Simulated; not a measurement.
# The crystal structure of ZrB₂O₅

ZrB₂O₅ in the monoclinic space group P2₁/c; a = 4.406 Å, b = 6.938 Å, c = 8.989 Å and β = 90.9°. This is the relaxed structure, by r²SCAN.

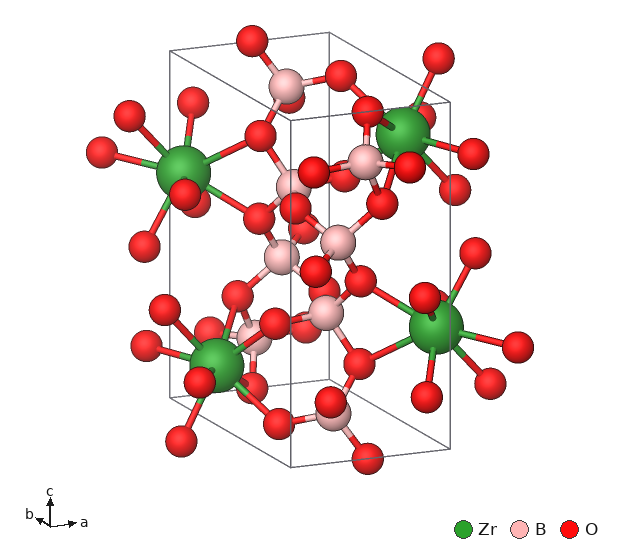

Thin lines mark the conventional cell. Atoms beyond the cell are drawn where they complete the neighbours of those inside.

## Read from the plot

1. How many O atoms surround each Zr, and how far away?
2. By how many O atoms is B surrounded, and in which shape?

## Answers

1. Eight O, 2.09–2.42 Å away.
2. Four O, at the corners of a distorted tetrahedron, 1.42–1.53 Å away.

Whether ZrB₂O₅ takes this structure at room conditions isn't tested here.

The run (cell relaxation, r2SCAN, ZrB2O5, 32 atoms, k-mesh 6×4×3, cutoff 500 eV) took 2.1 min on 4 threads of Arm Neoverse V2, shared host.
